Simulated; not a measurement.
**B2O: density, localisation and related maps**

Input

```
crystal:
  lattice:
    - [2.4721865502, 0.0, 0.0]
    - [-1.2360932751, 2.1409763554, 0.0]
    - [0.0, 0.0, 9.3986408699]
  atoms:
    - { symbol: B, position: [0.0, 0.0, 0.4099026039] }
    - { symbol: B, position: [0.0, 0.0, 0.5900973961] }
    - { symbol: B, position: [0.6666666667, 0.3333333333, 0.033252184] }
    - { symbol: B, position: [0.3333333333, 0.6666666667, 0.966747816] }
    - { symbol: O, position: [0.6666666667, 0.3333333333, 0.3525784977] }
    - { symbol: O, position: [0.3333333333, 0.6666666667, 0.6474215023] }
basis:
  ecutwfc: 520.0
kpoints:
  mp_grid: { grid: [18, 18, 4] }
hamiltonian:
  xc: pbe
  dispersion: d3bj
scf:
  occupations: { method: gaussian, width: 0.15 }
output:
  forces: true
  stress: true
  eigenvalues: true
  write_density: true
  write_potential: true
  elf: true
  volumetric_format: npy
```

Run with:

```sh
dft run input.yaml --threads 2 --pin off --max-ram 4096MiB --backend cpu --events-out ev --progress --plain --runs-dir out
```

Below, planes, directions and counts refer to the conventional cell (a = 2.47 Å, b = 2.47 Å, c = 9.40 Å, α = 90.00°, β = 90.00°, γ = 120.00°).

Space group P-3m1; changed on purpose from its base cell (shift of B3 along [0 0 1], its symmetry partners moved alike: +0.038 A in the relaxed cell; volume per atom at fixed shape 8.2910); not relaxed (largest force 0.8 eV/Å); computed pressure about 15 GPa in this cell.

Method: DFT PBE+D3(BJ), scalar-relativistic, plane waves, PAW.

Core electrons are frozen (PAW), and the valence fields are smoothed inside the atomic spheres.

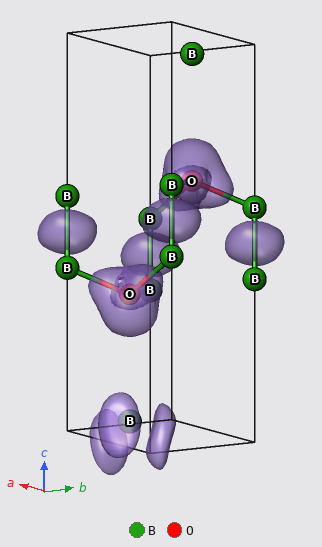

Figure 1. Isosurface of the ELF at 0.75 (purple), seen at an oblique angle. Only the valence region is drawn (cores and ρ < 0.01 e/Å³ removed). Sticks mark near contacts.

**Where are the electrons localised?**

The ELF exceeds this value in four regions between bonded B–B atoms and two regions on O in which the atom's valence shell and bonds are merged, counted in one cell of 6 atoms. Regions shared between cells count once. Along the contacts the grid gives the following. B–O (1.53 Å): the ELF peaks at about 0.90 between the atoms. B–B (1.56 Å): the ELF peaks at about 0.90 between the atoms.

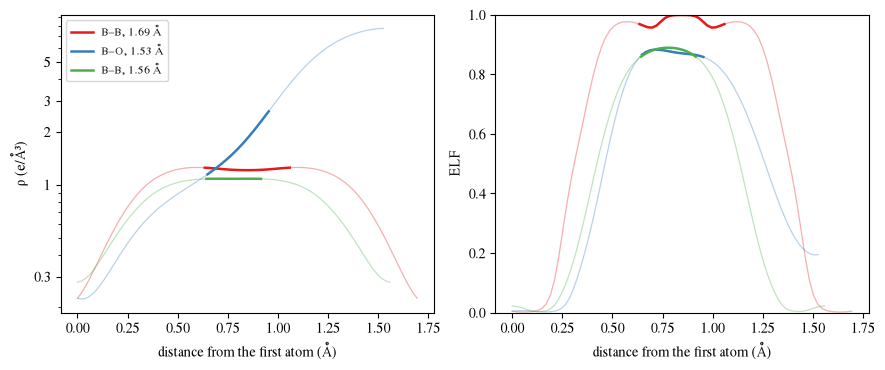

Figure 2. Valence electron density and ELF along straight lines between neighbouring atoms. Thin, pale parts lie inside the atomic spheres.

**Compare the contacts.**

B–B (1.69 Å): ρ is about 1.2 e/Å³ halfway; the ELF peaks at about 1 between the atoms.
B–O (1.53 Å): ρ is about 1.5 e/Å³ halfway; the ELF peaks at about 0.90 between the atoms.
B–B (1.56 Å): ρ is about 1.1 e/Å³ halfway; the ELF peaks at about 0.90 between the atoms.

**Does the calculation make it a metal, or give it a gap?**

It is metallic or semimetallic at this level of theory: no gap opens.

The PBE+D3(BJ) single point behind this (6 atoms in its input) took 6.7 s of wall time on 2 threads of Arm Neoverse V1, with a peak memory of 0.41 GiB. The host was shared, and the program was a development build.
